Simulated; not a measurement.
# Ga$_{4}$N$_{4}$O: geometry relaxation (part 1 of 3)

- system: Ga$_{4}$N$_{4}$O (slab, 9 atoms in the cell)
- method: DFT PBE, scalar-relativistic, plane waves, PAW, PAW set soft_1, spin-polarised

The structure derives from an entry of the Crystallography Open Database. The input holds or restrains some coordinates. Figures and captions count atoms from 1; the log counts them from 0 in places.

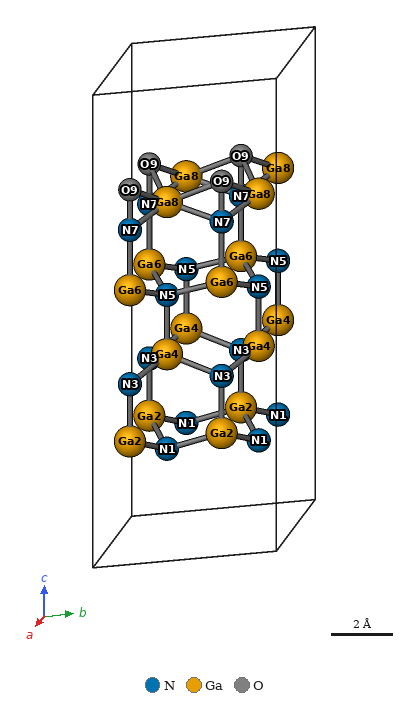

*The structure as given in the input (ball-and-stick view of the 2 × 2 repeat of the cell, with the vacuum cut short, seen slightly off an axis; atoms are numbered from 1 in the order of the input).*

Results in brief

- outcome: converged under the restraints of the input
- electrons treated: 78
- free energy: −17232.7519 eV
- work function, top face: 7.89 eV
- work function, bottom face: 6.78 eV
- Fermi energy: 0.654 eV
- gap on the k-point mesh: none (metallic)
- net moment of the cell: −0.71 μB
- integrated absolute moment: 2.14 μB
- final volume: 215.58 Å³
- work function (upper face): 7.89 eV
- largest force (length of the vector) at the end, held atoms and coordinates included: 2.798 eV/Å
- hardware: 2 threads of Arm Neoverse V1, 24 GiB of memory available, shared host
- wall time: 3.3 min (CPU time 6.4 min)
- peak memory: 0.57 GiB

Notes

The electronic state found may not be the lowest one.

Input
```yaml
crystal:
  lattice:
    - [3.2186527232, 0.0, 0.0]
    - [-1.6093263616, 2.7874350242, 0.0]
    - [0.0, 0.0, 24.0281857663]
  atoms:
    - { symbol: "N", position: [0.3333333333, 0.6666666667, 0.1664711618] }
    - { symbol: Ga, position: [0.6666666667, 0.3333333333, 0.1933710318] }
    - { symbol: "N", position: [0.6666666667, 0.3333333333, 0.2755823557] }
    - { symbol: Ga, position: [0.3333333333, 0.6666666667, 0.3024822256] }
    - { symbol: "N", position: [0.3333333333, 0.6666666667, 0.3877397553] }
    - { symbol: Ga, position: [0.6666666667, 0.3333333333, 0.4109598634] }
    - { symbol: "N", position: [0.6666666667, 0.3333333333, 0.4977427181] }
    - { symbol: Ga, position: [0.3333333333, 0.6666666667, 0.5213954099] }
    - { symbol: O, position: [0.6666666667, 1.3333333333, 0.5554172332], spin: 2.0 }
basis:
  ecutwfc: 420
kpoints:
  mp_grid: { grid: [9, 9, 1] }
hamiltonian:
  xc: pbe
  pseudopotentials: { kind: paw, paw: { folder: soft_1 } }
scf:
  occupations: { method: gaussian, width: 0.05 }
output:
  forces: true
  eigenvalues: true
  populations: true
magnetization:
  spin_polarized: true
relax:
  adjacent_minimum: "off"
  f_tol: 0.025
  max_steps: 16
  constraints: [{ sites: [0, 1, 2, 3, 4, 5, 6, 7] }, { sites: [8], fix: xy }]
efield:
  axis: 3
  dipole_correction: true
  ramp_width: 0.04
```

Launch command:
```bash
dft run input.yaml --threads 2 --pin off --max-ram 6144MiB --backend cpu --events-out ev --progress --plain --runs-dir out
```

Output
```
Engine: dft, aarch64-unknown-linux-gnu
Pseudopotentials: kind: paw
Pseudopotential: N, paw, valence charge 5, recommended cutoff 420 eV (normal), [file]
Pseudopotential: Ga, paw, valence charge 13, recommended cutoff 420 eV (normal), [file]
Pseudopotential: O, paw, valence charge 6, recommended cutoff 420 eV (normal), [file]
Functional definition: PBE
  parameter kappa = 0.804
  parameter beta = 0.06672455060314922
  exchange = pbe_x(kappa = kappa, mu = beta*pi^2/3)
  correlation = pbe_c(beta = beta)
Crystal: 9 atoms, lattice volume = 215.576 Å³
Basis set: ecut = 420 eV, 4317 PW (Γ), exchange–correlation on 48×48×324 points (8 copies of the dense FFT grid, shifted against one another)
Bands: 49, of which v1, the nominal top of the filled ones, is band 39 counted from 1 (38 counted from 0)
Symmetry: 6 space group operations
k-points: 12 of 81 (time reversal used)
Non-local potential: N, projectors of the file, l = 0: 2, l = 1: 2, l = 2: 1
Non-local potential: Ga, projectors of the file, l = 0: 2, l = 1: 2, l = 2: 3, l = 3: 1
Non-local potential: O, projectors of the file, l = 0: 2, l = 1: 2, l = 2: 1
PAW form: soft (Blöchl's): semilocal exchange-correlation on the pseudo side does not see the compensation charge
PAW one-centre angular grid: N, 110 points (default); XC on 64 Gauss nodes
PAW one-centre angular grid: Ga, 590 points (default); XC on 64 Gauss nodes
PAW one-centre angular grid: O, 110 points (default); XC on 64 Gauss nodes
Initial density: superposition of atomic densities (neutral atoms: chi_scale 0, normalization atom)
Starting moments: Σ|m| = 2 μB on 1 of 9 sites
Initial wavefunctions: pseudopotential atomic-orbital guess
Functional: x = pbe(κ = 0.804, μ = 0.2195149727645171), c = pbe(β = 0.06672455060314922)
SCF iter   1: F=—  HF=-17239.190056 eV  |F-HF|=—  |Δ(HF+E_count)|=         —  Δρ=7.46e-2 (↑6.07e-2 ↓7.46e-2)  dr2=4.81e1  dr2_m=2.70e0  M=0.000 μB ∫|m|=0.473 μB  β_m=0.30  ethr=3.10e-3  p=0.000 e·Å  D=1.20e-7 V/Å  ΔV_dip=-0.00 eV  dr2_dipole=1.25e1  V_vac-E_F(+/−)=8.32/8.32 eV  ⟨swp⟩=7.1  Hψ=4990  notcnv=0  defer=4
efield: sawtooth ramp at fractional position 0.8409 (placed from the atoms, in the widest stretch of the axis that holds none; the zero of the levels goes with the place), width 0.0400; the density the first Hamiltonian is built on has a dipole p = 0.000 e·Å; the dipole correction subtracts the counter field D = 1.20e-7 V/Å, which shifts the + side's vacuum level by -0.00 eV against the − side's; the planar-averaged density in the ramp window peaks in size at 4.2e-7 e/Å³
preconditioner: auto → Resta (q_TF=auto, 2.303 Å⁻¹)  ε∞=3.0  [insulator: Δε(μ)=0.426 eV  Ē_g=15.909 eV  σ=0.050 eV  W_gap=1.00  n_scr=34 (ndim 8)  ℏωp=22.3 eV  f_vac=0.499  D(μ)=0.00/eV (n_scr^D=0)  ε∞_Penn≈3.0  vacuum switching on, ρ_ref=1.8e-2 e/Å³]
spin=Collinear: Resta preconditioning applied to the charge; magnetization (m = ρ↑ − ρ↓) channel mixes plain (no charge-response kernel on spin).
SCF iter   2: F=—  HF=-17247.827400 eV  |F-HF|=—  |Δ(HF+E_count)|=    8.64e0  Δρ=8.33e-2 (↑6.28e-2 ↓8.33e-2)  dr2=7.25e2  dr2_m=1.36e0  M=0.193 μB ∫|m|=0.434 μB  β_m=0.30  ethr=3.10e-3  p=0.580 e·Å  D=4.86e-1 V/Å  ΔV_dip=-11.69 eV  dr2_dipole=4.75e2  V_vac-E_F(+/−)=0.14/11.83 eV  ⟨swp⟩=6.0  Hψ=3112  notcnv=0  defer=56  κ⁻¹=1.0e0(r=1)
SCF iter   3: F=—  HF=-17232.867946 eV  |F-HF|=—  |Δ(HF+E_count)|=    1.50e1  Δρ=3.41e-2 (↑3.21e-2 ↓3.41e-2)  dr2=2.19e1  dr2_m=7.38e-1  M=0.025 μB ∫|m|=0.288 μB  β_m=0.30  ethr=3.10e-3  p=0.016 e·Å  D=1.34e-2 V/Å  ΔV_dip=-0.32 eV  dr2_dipole=1.10e1  V_vac-E_F(+/−)=7.59/7.91 eV  ⟨swp⟩=3.8  Hψ=1939  notcnv=0  defer=110  κ⁻¹=1.7e-3(r=2)
SCF iter   4: F=—  HF=-17231.263387 eV  |F-HF|=—  |Δ(HF+E_count)|=    1.60e0  Δρ=2.20e-2 (↑2.20e-2 ↓1.83e-2)  dr2=6.41e0  dr2_m=4.29e-1  M=0.001 μB ∫|m|=0.235 μB  β_m=0.30  ethr=3.10e-3  p=0.087 e·Å  D=7.28e-2 V/Å  ΔV_dip=-1.75 eV  dr2_dipole=3.89e0  V_vac-E_F(+/−)=6.22/7.97 eV  ⟨swp⟩=3.0  Hψ=1906  notcnv=0  defer=109  κ⁻¹=3.0e-5(r=3)
SCF iter   5: F=—  HF=-17231.364732 eV  |F-HF|=—  |Δ(HF+E_count)|=   1.01e-1  Δρ=2.00e-2 (↑1.57e-2 ↓2.00e-2)  dr2=1.81e1  dr2_m=2.42e-1  M=0.032 μB ∫|m|=0.187 μB  β_m=0.30  ethr=3.10e-3  p=0.209 e·Å  D=1.75e-1 V/Å  ΔV_dip=-4.21 eV  dr2_dipole=1.12e1  V_vac-E_F(+/−)=3.89/8.11 eV  ⟨swp⟩=3.0  Hψ=1579  notcnv=0  defer=84  κ⁻¹=1.9e-5(r=4)
SCF iter   6: F=—  HF=-17231.281314 eV  |F-HF|=—  |Δ(HF+E_count)|=   8.34e-2  Δρ=1.61e-2 (↑1.22e-2 ↓1.61e-2)  dr2=1.16e1  dr2_m=1.36e-1  M=0.058 μB ∫|m|=0.167 μB  β_m=0.30  ethr=3.10e-3  p=0.200 e·Å  D=1.68e-1 V/Å  ΔV_dip=-4.03 eV  dr2_dipole=7.18e0  V_vac-E_F(+/−)=4.03/8.06 eV  ⟨swp⟩=1.7  Hψ=1403  notcnv=0  defer=66  κ⁻¹=1.5e-6(r=5)
SCF iter   7: F=—  HF=-17231.190013 eV  |F-HF|=—  |Δ(HF+E_count)|=   9.13e-2  Δρ=7.26e-3 (↑7.26e-3 ↓5.94e-3)  dr2=3.09e-2  dr2_m=8.10e-2  M=0.070 μB ∫|m|=0.177 μB  β_m=0.41  ethr=3.10e-3  p=0.186 e·Å  D=1.56e-1 V/Å  ΔV_dip=-3.75 eV  dr2_dipole=2.22e-3  V_vac-E_F(+/−)=4.08/7.83 eV  ⟨swp⟩=1.8  Hψ=1163  notcnv=0  defer=66
Mixer restart at iter 7: flushing history
spin-set hold released at iteration 7 (site moments contracting): the magnetisation degrees of freedom join the quasi-Newton model from the next iteration; the mixer history was flushed
SCF iter   8: F=—  HF=-17231.201953 eV  |F-HF|=—  |Δ(HF+E_count)|=   1.19e-2  Δρ=5.18e-3 (↑5.18e-3 ↓4.81e-3)  dr2=1.16e-2  dr2_m=4.71e-2  M=0.168 μB ∫|m|=0.249 μB  β_m=0.65  ethr=3.96e-5  p=0.181 e·Å  D=1.52e-1 V/Å  ΔV_dip=-3.66 eV  dr2_dipole=2.25e-4  V_vac-E_F(+/−)=4.13/7.79 eV  ⟨swp⟩=2.9  Hψ=2245  notcnv=0  defer=73  κ⁻¹=1.0e0(r=1)
density mixer auto → broyden: no gap read (density of states about μ 0.69 of a free-electron gas's, 34 screened modes)
SCF iter   9: F=—  HF=-17231.230573 eV  |F-HF|=—  |Δ(HF+E_count)|=   2.86e-2  Δρ=3.33e-3 (↑2.96e-3 ↓3.33e-3)  dr2=5.30e-3  dr2_m=1.88e-2  M=0.272 μB ∫|m|=0.327 μB  β_m=0.44  ethr=1.49e-5  p=0.188 e·Å  D=1.58e-1 V/Å  ΔV_dip=-3.79 eV  dr2_dipole=3.51e-4  V_vac-E_F(+/−)=3.86/7.66 eV  ⟨swp⟩=2.1  Hψ=2152  notcnv=0  defer=73  κ⁻¹=4.4e-1(r=2)
SCF iter  10: F=—  HF=-17231.244279 eV  |F-HF|=—  |Δ(HF+E_count)|=   1.37e-2  Δρ=2.05e-3 (↑1.73e-3 ↓2.05e-3)  dr2=3.10e-3  dr2_m=6.31e-3  M=0.319 μB ∫|m|=0.364 μB  β_m=1.20  ethr=6.79e-6  p=0.187 e·Å  D=1.57e-1 V/Å  ΔV_dip=-3.77 eV  dr2_dipole=6.33e-5  V_vac-E_F(+/−)=3.76/7.53 eV  ⟨swp⟩=2.8  Hψ=2174  notcnv=0  defer=73  κ⁻¹=1.5e-1(r=3)
SCF iter  11: F=—  HF=-17231.255269 eV  |F-HF|=—  |Δ(HF+E_count)|=   1.10e-2  Δρ=1.90e-3 (↑1.65e-3 ↓1.90e-3)  dr2=6.59e-3  dr2_m=3.31e-3  M=0.421 μB ∫|m|=0.473 μB  β_m=1.20  ethr=3.97e-6  p=0.189 e·Å  D=1.58e-1 V/Å  ΔV_dip=-3.80 eV  dr2_dipole=1.11e-4  V_vac-E_F(+/−)=3.60/7.40 eV  ⟨swp⟩=3.0  Hψ=2124  notcnv=0  defer=73  κ⁻¹=2.7e-2(r=4)
SCF iter  12: F=—  HF=-17231.247502 eV  |F-HF|=—  |Δ(HF+E_count)|=   7.77e-3  Δρ=2.35e-3 (↑2.08e-3 ↓2.35e-3)  dr2=6.02e-3  dr2_m=7.33e-3  M=0.353 μB ∫|m|=0.392 μB  β_m=1.20  ethr=3.97e-6  p=0.190 e·Å  D=1.60e-1 V/Å  ΔV_dip=-3.84 eV  dr2_dipole=1.27e-4  V_vac-E_F(+/−)=3.67/7.51 eV  ⟨swp⟩=2.4  Hψ=1699  notcnv=0  defer=73  κ⁻¹=1.0e-2(r=5)
SCF iter  13: F=—  HF=-17231.254778 eV  |F-HF|=—  |Δ(HF+E_count)|=   7.28e-3  Δρ=1.63e-3 (↑1.51e-3 ↓1.63e-3)  dr2=3.94e-3  dr2_m=3.32e-3  M=0.419 μB ∫|m|=0.474 μB  β_m=1.20  ethr=3.97e-6  p=0.187 e·Å  D=1.57e-1 V/Å  ΔV_dip=-3.77 eV  dr2_dipole=2.37e-5  V_vac-E_F(+/−)=3.61/7.38 eV  ⟨swp⟩=2.6  Hψ=1712  notcnv=0  defer=73  κ⁻¹=1.8e-3(r=6)
SCF iter  14: F=—  HF=-17231.258517 eV  |F-HF|=—  |Δ(HF+E_count)|=   3.74e-3  Δρ=7.73e-4 (↑7.73e-4 ↓2.76e-4)  dr2=2.52e-2  dr2_m=2.64e-4  M=0.496 μB ∫|m|=0.582 μB  β_m=1.20  ethr=3.97e-6  p=0.181 e·Å  D=1.52e-1 V/Å  ΔV_dip=-3.65 eV  dr2_dipole=1.47e-2  V_vac-E_F(+/−)=3.51/7.16 eV  ⟨swp⟩=3.0  Hψ=2240  notcnv=0  defer=71  κ⁻¹=9.4e-4(r=7)
SCF iter  15: F=—  HF=-17231.258612 eV  |F-HF|=—  |Δ(HF+E_count)|=   9.47e-5  Δρ=7.08e-4 (↑5.95e-4 ↓7.08e-4)  dr2=8.79e-4  dr2_m=5.88e-4  M=0.470 μB ∫|m|=0.556 μB  β_m=1.20  ethr=3.97e-6  p=0.178 e·Å  D=1.49e-1 V/Å  ΔV_dip=-3.58 eV  dr2_dipole=3.78e-4  V_vac-E_F(+/−)=3.57/7.15 eV  ⟨swp⟩=1.2  Hψ=1189  notcnv=0  defer=71  κ⁻¹=3.1e-4(r=8)
SCF iter  16: F=—  HF=-17231.259297 eV  |F-HF|=—  |Δ(HF+E_count)|=   6.85e-4  Δρ=1.70e-4 (↑1.27e-4 ↓1.70e-4)  dr2=1.18e-3  dr2_m=8.31e-6  M=0.455 μB ∫|m|=0.530 μB  β_m=1.20  ethr=1.13e-6  p=0.180 e·Å  D=1.51e-1 V/Å  ΔV_dip=-3.63 eV  dr2_dipole=6.75e-4  V_vac-E_F(+/−)=3.57/7.20 eV  ⟨swp⟩=2.5  Hψ=1674  notcnv=0  defer=71  κ⁻¹=3.3e-4(r=8)
SCF iter  17: F=—  HF=-17231.259376 eV  |F-HF|=—  |Δ(HF+E_count)|=   7.96e-5  Δρ=2.32e-4 (↑1.85e-4 ↓2.32e-4)  dr2=4.34e-5  dr2_m=6.97e-5  M=0.466 μB ∫|m|=0.549 μB  β_m=1.20  ethr=1.13e-6  p=0.181 e·Å  D=1.52e-1 V/Å  ΔV_dip=-3.64 eV  dr2_dipole=5.05e-6  V_vac-E_F(+/−)=3.52/7.16 eV  ⟨swp⟩=2.0  Hψ=1554  notcnv=0  defer=71  κ⁻¹=2.7e-4(r=8)
SCF iter  18: F=—  HF=-17231.259487 eV  |F-HF|=—  |Δ(HF+E_count)|=   1.11e-4  Δρ=5.46e-5 (↑5.46e-5 ↓2.91e-5)  dr2=7.53e-5  dr2_m=1.78e-6  M=0.457 μB ∫|m|=0.537 μB  β_m=1.20  ethr=5.56e-8  p=0.182 e·Å  D=1.52e-1 V/Å  ΔV_dip=-3.66 eV  dr2_dipole=3.70e-5  V_vac-E_F(+/−)=3.52/7.18 eV  ⟨swp⟩=3.0  Hψ=2097  notcnv=0  defer=71  κ⁻¹=4.2e-5(r=8)
SCF iter  19: F=—  HF=-17231.259483 eV  |F-HF|=—  |Δ(HF+E_count)|=   4.59e-6  Δρ=2.07e-5 (↑1.60e-5 ↓2.07e-5)  dr2=5.14e-6  dr2_m=1.75e-7  M=0.459 μB ∫|m|=0.540 μB  β_m=1.20  ethr=2.00e-8  p=0.182 e·Å  D=1.52e-1 V/Å  ΔV_dip=-3.66 eV  dr2_dipole=1.87e-6  V_vac-E_F(+/−)=3.51/7.18 eV  ⟨swp⟩=15.2  Hψ=6645  notcnv=0  κ⁻¹=6.3e-6(r=8)
SCF iter  20: F=—  HF=-17231.259486 eV  |F-HF|=—  |Δ(HF+E_count)|=   3.10e-6  Δρ=1.99e-5 (↑1.99e-5 ↓1.76e-5)  dr2=6.13e-7  dr2_m=4.56e-7  M=0.459 μB ∫|m|=0.540 μB  β_m=1.20  ethr=6.58e-9  p=0.182 e·Å  D=1.52e-1 V/Å  ΔV_dip=-3.66 eV  dr2_dipole=1.24e-10  V_vac-E_F(+/−)=3.51/7.18 eV  ⟨swp⟩=7.8  Hψ=3922  notcnv=0  κ⁻¹=1.6e-6(r=8)
SCF iter  21: F=-17231.259488 eV  HF=-17231.259488 eV  |F-HF|=1.85e-7  |Δ(HF+E_count)|=   2.21e-6  Δρ=5.83e-6 (↑4.56e-6 ↓5.83e-6)  dr2=1.15e-7  dr2_m=3.29e-8  M=0.459 μB ∫|m|=0.539 μB  ethr=7.86e-10  p=0.182 e·Å  D=1.52e-1 V/Å  ΔV_dip=-3.66 eV  dr2_dipole=3.17e-8  V_vac-E_F(+/−)=3.51/7.18 eV  ⟨swp⟩=6.8  Hψ=3551  notcnv=0
SCF 1 converged in 21 iterations: F = -17231.259488 eV  dr2 = 1.15e-7
  greatest PAW one-centre occupation: 0.997 electrons in one spin orbital (limit 2), on the Ga atom at site 7 (counted from 0), in its partial waves of l = 2
relax step   1: F+E_penalty+E_count = -17231.25948828 eV  Δ(F+E_penalty+E_count) = +0.000e0 eV  max|allowed force component| = 8.319e0 eV/Å  Δτ_max = 0.0000 Å  (21 SCF iters, dr2 threshold 1.56e-5 eV, accepted)
Initial density: handed on by an earlier stage of this run
Starting moments: Σ|m| = 2 μB on 1 of 9 sites; this step starts from the density that it was given
Initial wavefunctions: those handed on with the density
iter 1 solved again at ethr=2.17e-4 eV; its pass at ethr=3.10e-3 eV (dr2=1.69e-1 eV) is discarded
```
